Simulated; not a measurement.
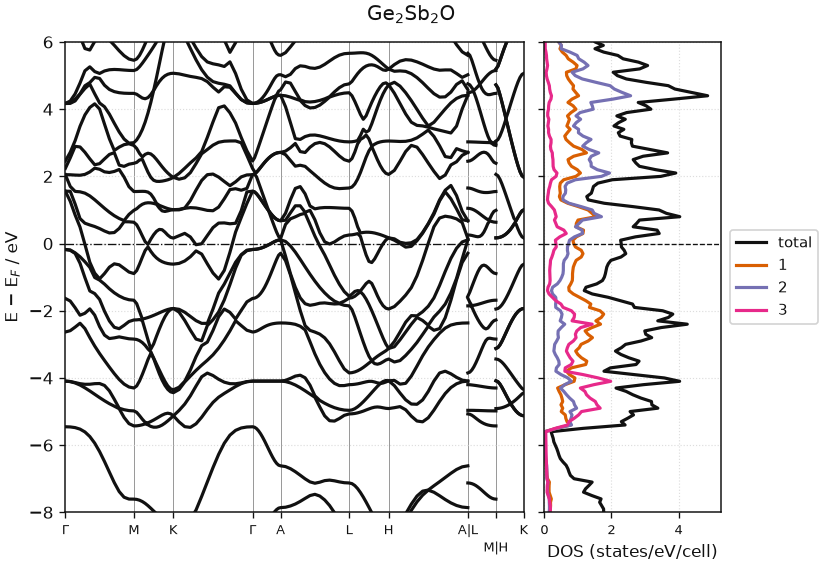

Band structure and density of states. Energies are counted from the Fermi level. The partial curves are projected on Löwdin-orthogonalised atomic shells.

The material is Ge2Sb2O, space group P-3m1 (No. 164), 5 atoms in the cell; a = 3.87 Å, b = 3.87 Å, c = 8.18 Å, α = 90.00°, β = 90.00°, γ = 120.00°.

Method: DFT PBE, scalar-relativistic, plane waves, PAW, no spin polarisation, 12×12×6 k mesh, Gaussian smearing of 0.1 eV.

The numbered curves are projections. Which is which? The candidates: Ge 4p, O 2p, Sb 5p.

1 is Sb 5p; 2 is Ge 4p; 3 is O 2p.

Is there a gap at the Fermi level?

A metal: bands cross the Fermi level along this path.

The structure is an invented one, so it need not be a known or stable phase.

The PBE single point behind this (5 atoms in its input) took 1.9 min of wall time on one thread of Intel Xeon Platinum 8259CL (Skylake/Cascade Lake), with a peak memory of 0.85 GiB. The host was shared with other jobs. The program was a development build.
